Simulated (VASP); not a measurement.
# A VASP study of VO2 (PBEsol + U): structure first, properties next, part 12 of 14

Wanted: the relaxed cell of VO2 and its properties. The start is a cell from a database of measured crystal structures.

VASP 6.6.1, plane waves and PAW; the level of theory is named at each step.

Still holding for the runs below: The magnetic order is the lowest of the few collinear ones that converged above; longer or canted patterns were not tried.

So far, gap on the k-mesh (eV): step 2 (magnetic order: ferromagnetic) 1.48; step 9 (full relaxation (PBEsol + U)) 1.29; step 10 (second relaxation) 1.25; step 11 (single point with fields (PBEsol + U)) 1.25; step 13 (total and projected DOS (PBEsol + U)) 1.20.

The database entry behind the starting cell differs from later determinations by our own check (a about 0.6 % short), so it need not match the best structure at ambient conditions.

**14. Independent-particle dielectric function (PBEsol + U)**

Level of this step: PBEsol, DFT+U (V d 5 eV), spin-polarised from a ferromagnetic start; plane waves and PAW (V_sv, O) (VASP).

LOPTICS sums transitions from filled to empty bands. NBANDS is raised for it.

Input file INCAR:

```
SYSTEM = VO2
PREC = Accurate
ENCUT = 520
EDIFF = 1E-06
NELM = 100
ISMEAR = 0
SIGMA = 0.05
LREAL = .FALSE.
ALGO = Normal
GGA = PS
NBANDS = 73
ISPIN = 2
MAGMOM = 1.089 1.089 -0.056 -0.056 -0.056 -0.056
LDAU = .TRUE.
LDAUTYPE = 2
LDAUL = 2 -1
LDAUU = 5 0
LDAUJ = 0 0
LDAUPRINT = 1
LASPH = .TRUE.
LMAXMIX = 4
LORBIT = 11
LWAVE = .FALSE.
LCHARG = .FALSE.
KPAR = 8
LOPTICS = .TRUE.
NEDOS = 1500
CSHIFT = 0.1
```

Input file POSCAR:

```
VO2
1.0
    4.4775471538      0.0000000000      0.0000000000
    0.0000000000      4.4775471538      0.0000000000
    0.0000000000      0.0000000000      3.0190919080
V O
2 4
Direct
    0.0000000000      0.0000000000      0.0000000000
    0.5000000000      0.5000000000      0.5000000000
    0.3003669100      0.3003669100      0.0000000000
    0.1996330900      0.8003669100      0.5000000000
    0.6996330900      0.6996330900      0.0000000000
    0.8003669100      0.1996330900      0.5000000000
```

Input file KPOINTS:

```
Automatic mesh
0
Gamma
8 8 11
0 0 0
```

Potentials, in the order of the species: V_sv and O (PBE family, release 64).

On the command line:

```sh
mpirun -np 8 vasp_std
```

What it wrote:

```text
[... set-up lines as in an earlier step ...]
 entering main loop
       N       E                     dE             d eps       ncg     rms          rms(c)
DAV:   1     0.582271282941E+03    0.58227E+03   -0.21179E+04 26320   0.741E+02
DAV:   2    -0.224640994187E+02   -0.60474E+03   -0.55862E+03 26770   0.282E+02
DAV:   3    -0.624223621094E+02   -0.39958E+02   -0.39013E+02 30135   0.785E+01
DAV:   4    -0.627847481861E+02   -0.36239E+00   -0.36206E+00 30157   0.753E+00
DAV:   5    -0.627863114939E+02   -0.15633E-02   -0.15633E-02 29750   0.493E-01    0.446E+01
DAV:   6    -0.482693043568E+02    0.14517E+02   -0.16446E+01 31756   0.383E+01    0.220E+01
DAV:   7    -0.471470462174E+02    0.11223E+01   -0.12105E+01 28880   0.250E+01    0.182E+01
DAV:   8    -0.462464788026E+02    0.90057E+00   -0.68455E-01 28612   0.819E+00    0.592E+00
DAV:   9    -0.463711625881E+02   -0.12468E+00   -0.21017E-01 29115   0.312E+00    0.262E+00
DAV:  10    -0.464709073358E+02   -0.99745E-01   -0.49143E-02 29005   0.114E+00    0.120E+00
DAV:  11    -0.464933866784E+02   -0.22479E-01   -0.13948E-02 29841   0.574E-01    0.441E-01
DAV:  12    -0.464961553442E+02   -0.27687E-02   -0.34489E-03 29756   0.351E-01    0.175E-01
DAV:  13    -0.464967204712E+02   -0.56513E-03   -0.34545E-04 29338   0.886E-02    0.765E-02
DAV:  14    -0.464967811711E+02   -0.60700E-04   -0.67632E-05 30175   0.369E-02    0.450E-02
DAV:  15    -0.464967931687E+02   -0.11998E-04   -0.14703E-05 30022   0.180E-02    0.212E-02
DAV:  16    -0.464967999013E+02   -0.67326E-05   -0.34062E-06 29083   0.149E-02    0.725E-03
DAV:  17    -0.464968000352E+02   -0.13392E-06   -0.63890E-07 23945   0.668E-03
   1 F= -.46496800E+02 E0= -.46496800E+02  d E =-.179808E-11  mag=     2.0000
 optical routines
 imaginary and real dielectric function
 recalculating local potential from charge density
 direction            1
 direction            2
 direction            3
```

Elapsed: 2.2 min, on 8 MPI ranks of AMD EPYC 7R43, shared host; peak memory 8.7 GiB.

Parts of OUTCAR (step 14):

```text
   k-points           NKPTS =     90   k-points in BZ     NKDIM =     90   number of bands    NBANDS=     73

   NELECT =      50.0000    total number of electrons

atom =   1  type =  1  l = 2

 onsite density matrix

spin component  1

  0.5455  0.0000  0.2543  0.0000 -0.0000
  0.0000  0.2127  0.0000 -0.0798  0.0000
  0.2543  0.0000  0.7726  0.0000 -0.0000
  0.0000 -0.0798  0.0000  0.2127  0.0000
 -0.0000  0.0000 -0.0000  0.0000  0.1570

spin component  2

  0.2272  0.0000 -0.1168  0.0000 -0.0000
  0.0000  0.1825  0.0000 -0.0805  0.0000
 -0.1168  0.0000  0.1298  0.0000 -0.0000
  0.0000 -0.0805  0.0000  0.1825  0.0000
 -0.0000  0.0000 -0.0000  0.0000  0.1144

 occupancies and eigenvectors

  o =  0.0519  v =  0.0000  0.0000  0.0000  0.0000  0.0000 -0.5547 -0.0000 -0.8320  0.0000 -0.0000      0.0000  0.0000  0.0000  0.0000  0.0000  0.0000  0.0000  0.0000  0.0000  0.0000
  o =  0.1020  v =  0.0000  0.0000  0.0000  0.0000  0.0000  0.0000 -0.7071  0.0000 -0.7071  0.0000      0.0000  0.0000  0.0000  0.0000  0.0000  0.0000  0.0000  0.0000  0.0000  0.0000
  o =  0.1144  v =  0.0000  0.0000  0.0000  0.0000  0.0000 -0.0000  0.0000 -0.0000  0.0000  1.0000      0.0000  0.0000  0.0000  0.0000  0.0000  0.0000  0.0000  0.0000  0.0000  0.0000
  o =  0.1330  v =  0.0000 -0.7071  0.0000 -0.7071  0.0000  0.0000  0.0000  0.0000  0.0000  0.0000      0.0000  0.0000  0.0000  0.0000  0.0000  0.0000  0.0000  0.0000  0.0000  0.0000
  o =  0.1570  v =  0.0000 -0.0000 -0.0000  0.0000 -1.0000  0.0000  0.0000  0.0000  0.0000  0.0000      0.0000  0.0000  0.0000  0.0000  0.0000  0.0000  0.0000  0.0000  0.0000  0.0000
  o =  0.2631  v =  0.0000  0.0000  0.0000  0.0000  0.0000  0.0000  0.7071  0.0000 -0.7071 -0.0000      0.0000  0.0000  0.0000  0.0000  0.0000  0.0000  0.0000  0.0000  0.0000  0.0000
  o =  0.2925  v =  0.0000  0.7071  0.0000 -0.7071 -0.0000  0.0000  0.0000  0.0000  0.0000  0.0000      0.0000  0.0000  0.0000  0.0000  0.0000  0.0000  0.0000  0.0000  0.0000  0.0000
  o =  0.3051  v =  0.0000  0.0000  0.0000  0.0000  0.0000 -0.8320 -0.0000  0.5547  0.0000 -0.0000      0.0000  0.0000  0.0000  0.0000  0.0000  0.0000  0.0000  0.0000  0.0000  0.0000
  o =  0.3805  v = -0.8390 -0.0000  0.5442  0.0000 -0.0000  0.0000  0.0000  0.0000  0.0000  0.0000      0.0000  0.0000  0.0000  0.0000  0.0000  0.0000  0.0000  0.0000  0.0000  0.0000
  o =  0.9376  v = -0.5442  0.0000 -0.8390  0.0000  0.0000  0.0000  0.0000  0.0000  0.0000  0.0000      0.0000  0.0000  0.0000  0.0000  0.0000  0.0000  0.0000  0.0000  0.0000  0.0000

atom =   2  type =  1  l = 2

 onsite density matrix

spin component  1

spin component  2

  0.2272  0.0000  0.1168  0.0000 -0.0000
  0.0000  0.1825  0.0000  0.0805  0.0000
  0.1168  0.0000  0.1298  0.0000  0.0000
  0.0000  0.0805  0.0000  0.1825  0.0000
 -0.0000  0.0000  0.0000  0.0000  0.1144

 occupancies and eigenvectors

  o =  0.0519  v =  0.0000  0.0000  0.0000  0.0000  0.0000 -0.5547 -0.0000  0.8320  0.0000 -0.0000      0.0000  0.0000  0.0000  0.0000  0.0000  0.0000  0.0000  0.0000  0.0000  0.0000
  o =  0.1020  v =  0.0000  0.0000  0.0000  0.0000  0.0000  0.0000  0.7071  0.0000 -0.7071 -0.0000      0.0000  0.0000  0.0000  0.0000  0.0000  0.0000  0.0000  0.0000  0.0000  0.0000
  o =  0.1144  v =  0.0000  0.0000  0.0000  0.0000  0.0000 -0.0000  0.0000  0.0000  0.0000  1.0000      0.0000  0.0000  0.0000  0.0000  0.0000  0.0000  0.0000  0.0000  0.0000  0.0000
  o =  0.1330  v =  0.0000  0.7071  0.0000 -0.7071  0.0000  0.0000  0.0000  0.0000  0.0000  0.0000      0.0000  0.0000  0.0000  0.0000  0.0000  0.0000  0.0000  0.0000  0.0000  0.0000
  o =  0.1570  v =  0.0000  0.0000 -0.0000  0.0000 -1.0000  0.0000  0.0000  0.0000  0.0000  0.0000      0.0000  0.0000  0.0000  0.0000  0.0000  0.0000  0.0000  0.0000  0.0000  0.0000
  o =  0.2631  v =  0.0000  0.0000  0.0000  0.0000  0.0000  0.0000 -0.7071  0.0000 -0.7071  0.0000      0.0000  0.0000  0.0000  0.0000  0.0000  0.0000  0.0000  0.0000  0.0000  0.0000
  o =  0.2925  v =  0.0000 -0.7071  0.0000 -0.7071 -0.0000  0.0000  0.0000  0.0000  0.0000  0.0000      0.0000  0.0000  0.0000  0.0000  0.0000  0.0000  0.0000  0.0000  0.0000  0.0000
  o =  0.3051  v =  0.0000  0.0000  0.0000  0.0000  0.0000 -0.8320 -0.0000 -0.5547  0.0000 -0.0000      0.0000  0.0000  0.0000  0.0000  0.0000  0.0000  0.0000  0.0000  0.0000  0.0000
  o =  0.3805  v = -0.8390  0.0000 -0.5442  0.0000  0.0000  0.0000  0.0000  0.0000  0.0000  0.0000      0.0000  0.0000  0.0000  0.0000  0.0000  0.0000  0.0000  0.0000  0.0000  0.0000
  o =  0.9376  v = -0.5442  0.0000  0.8390  0.0000 -0.0000  0.0000  0.0000  0.0000  0.0000  0.0000      0.0000  0.0000  0.0000  0.0000  0.0000  0.0000  0.0000  0.0000  0.0000  0.0000

 E-fermi :   5.2552

 spin component 1
 k-point     1 :       0.0000    0.0000    0.0000
  band No.  band energies     occupation
    ...
     22       3.3858      1.00000
     23       4.0629      1.00000
     24       4.4894      1.00000
     25       4.4894      1.00000
     26       5.0538      1.00000
     27       6.5128      0.00000
     28       6.6276      0.00000
     29       6.6276      0.00000
     30       7.3931      0.00000
     31       8.6905      0.00000
    ...

 k-point     2 :       0.1250    0.0000    0.0000
  band No.  band energies     occupation
    ...
     22       3.4404      1.00000
     23       3.9180      1.00000
     24       4.2355      1.00000
     25       4.4026      1.00000
     26       4.9831      1.00000
     27       6.6422      0.00000
     28       6.7011      0.00000
     29       6.7558      0.00000
     30       7.6067      0.00000
     31       8.6107      0.00000
    ...

  Total       -0.0175186     -0.0175186      0.0133842      0.0000000      0.0000000      0.0000000
  in kB       -0.4637180     -0.4637180      0.3542796      0.0000000      0.0000000      0.0000000
  external PRESSURE =      -0.1910521 kB  Pullay stress =       0.0000000 kB

 POSITION                                       TOTAL-FORCE (eV/Angst)
 -----------------------------------------------------------------------------------
      0.00000      0.00000      0.00000        -0.000000      0.000000      0.000000
      2.23877      2.23877      1.50955        -0.000000      0.000000      0.000000
      1.34491      1.34491      0.00000         0.003350      0.003350      0.000000
      0.89387      3.58368      1.50955        -0.003350      0.003350      0.000000
      3.13264      3.13264      0.00000        -0.003350     -0.003350     -0.000000
      3.58368      0.89387      1.50955         0.003350     -0.003350     -0.000000
 -----------------------------------------------------------------------------------
    total drift:                                0.000000      0.000000      0.000000

  FREE ENERGIE OF THE ION-ELECTRON SYSTEM (eV)
  ---------------------------------------------------
  free  energy   TOTEN  =       -46.4968000352 eV

  energy  without entropy=      -46.4968000352  energy(sigma->0) =      -46.49680004

 plasma frequency squared (from intraband transitions) (eV^2)
  --------------------------------------------------------------------------------------
       0.000      -0.000       0.000
       0.000       0.000       0.000
       0.000       0.000       0.000

[... 11 parts as in an earlier step ...]

[... 12 further parts left out ...]
```

These are independent-particle spectra without excitons or local fields, and fine structure depends on the mesh and on CSHIFT.

This step gave:

* bands: 73
* Fermi energy: 5.255 eV
* pressure: -0.01911 GPa
* moment of the cell, from the last line of the log: 2 μB

The imaginary dielectric function has structure finer than the step of the table below, so its rows give means over 1 eV, whole bins alone (the curve runs from 0 to 24.9 eV). Peaks (eV: height): xx 2.4: 8.75, 3.4: 9.32, 18.8: 2.06; zz 2.5: 7.30, 3.5: 7.73, 7.4: 8.41, 17.4: 2.36.

The imaginary dielectric function by photon energy; means over each step:

```tsv
photon energy (eV)	xx	zz
1	0.181	0.162
2	3.66	3.00
3	7.37	6.43
4	8.74	7.00
5	7.61	5.99
6	6.18	7.04
7	5.50	7.81
8	3.12	6.24
9	1.85	3.56
10	1.17	1.23
11	1.08	0.658
12	1.24	0.638
13	1.75	0.967
14	1.41	1.22
15	1.22	1.83
16	1.40	1.56
17	1.37	1.90
18	1.71	2.02
19	1.90	2.01
20	1.89	1.57
21	1.79	1.31
22	1.23	1.34
23	1.29	0.969
24	1.03	0.821
```

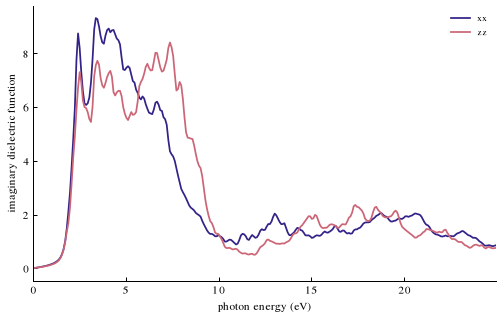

Imaginary dielectric function against photon energy.

Table of real dielectric function by photon energy:

```tsv
photon energy (eV)	xx	zz
0	8.78	8.49
1	9.44	9.07
2	13.1	12.2
3	9.06	7.95
4	5.36	5.89
5	2.29	3.97
6	0.765	4.14
7	-0.687	1.61
8	-1.34	-1.87
9	-0.613	-2.51
10	0.212	-1.38
11	0.966	-0.175
12	1.27	0.867
13	1.25	1.06
14	1.07	1.66
15	1.06	1.28
16	1.33	1.23
17	1.25	1.49
18	1.35	0.773
19	0.868	0.483
20	0.835	0.00279
21	0.0975	0.493
22	0.277	0.247
23	0.396	0.105
24	0.0738	0.264
```

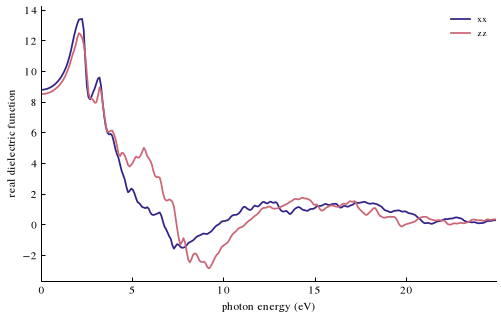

Real dielectric function against photon energy.

(Part 12 of 14 ends here.)

[Lines on the potential files, build, host, timing and source positions are cut from VASP's logs without a mark.]

[Logs are printed without paths, hosts, clocks, repeated set-up lines and the standing remarks that a program may print on its own settings, such as how far it seeks lower states.]

[Hosts, paths, dates, database ids (printed as entryN), source tags and the programs' standing remarks are cut or masked in the printed files.]

[A measured line is paired with the nearest computed mode of its activity, which favours agreement.]

[In band tables of VASP the shares of atoms and orbitals are scaled to a sum of 1 inside the atoms' spheres.]
